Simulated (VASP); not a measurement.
# Counting the atoms in a cell of CrO₂

CrO₂ in the tetragonal space group P4₂/mnm; a = 4.450 Å and c = 2.885 Å. Cell and atoms were relaxed with r²SCAN in VASP.

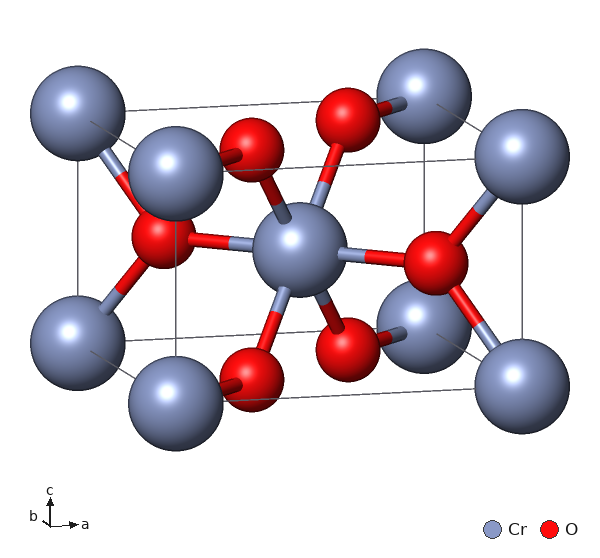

The picture shows more atoms than one cell owns: a corner is shared by eight cells, an edge by four and a face by two. That gives:

```
element        place  drawn  share of each  atoms
     Cr  at a corner      8            1/8      1
     Cr       inside      1              1      1
      O    on a face      4            1/2      2
      O       inside      2              1      2
```

So the cell holds 2 Cr and 4 O, which is two formula units of CrO₂.

Its volume is 57.12 Å³ and the atoms in it weigh 167.99 u, so the density is 167.99 × 1.6605 / 57.12 = 4.88 g/cm³.

Measured cost: 6 min on 8 MPI ranks of AMD EPYC 7R43 (Zen 3), shared host (VASP, cell relaxation, r2SCAN, spin-polarised, CrO2, 6 atoms, k-mesh 6×6×10, cutoff 520 eV).
